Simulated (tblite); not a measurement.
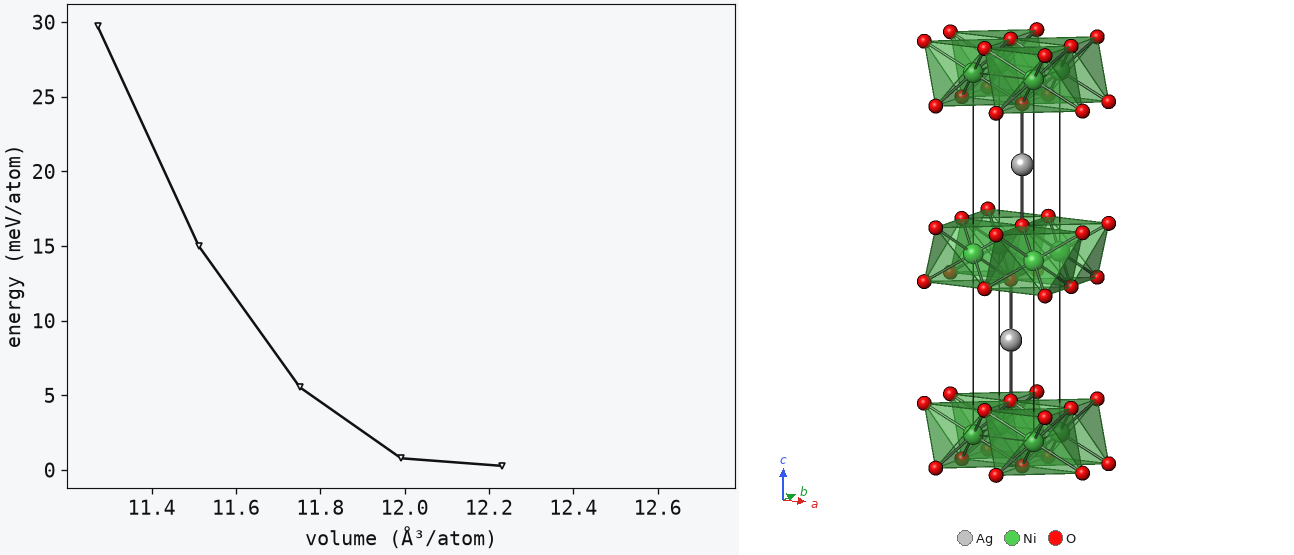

The plot gives the computed energy against volume for NiAgO₂, space group P6_3/mmc (No. 194). The conventional cell is drawn beside the plot.

Cell as given: a = 2.999 Å, b = 2.999 Å, c = 12.315 Å, α = 90.00°, β = 90.00°, γ = 120.00°; 8 atoms.

Computed with tblite 0.8.0: tight-binding or semiempirical theory, collinear spins; energies at scaled volumes of the given cell, shape and fractions fixed, counted from the fit's minimum, third-order Birch-Murnaghan fit. Level: GFN1-xTB, collinear spin.

k mesh 1×1×1; occupations Fermi–Dirac; smearing width 0.05 eV; potentials the method's own minimal valence basis; fixed cell moment 2 μB; program settings supercell 3,3,1, atoms in supercell 72, unpaired electrons in supercell 18.

The points at volume 12.47 Å³/atom and 12.71 Å³/atom are left out of the plot. What values does the calculation give there?

```json
{"volume (Å³/atom)": "12.47", "energy (meV/atom)": "3.56"}
{"volume (Å³/atom)": "12.71", "energy (meV/atom)": "10.23"}
```

Keep in mind: gamma point supercell; shape and atomic fractions are frozen while scaling, which makes layered, chain and framework solids too stiff.

Cost: a run of the tblite calculation behind this took 26 s of wall time on one thread of Arm Neoverse V2. The host was shared with other jobs, which can slow a run.
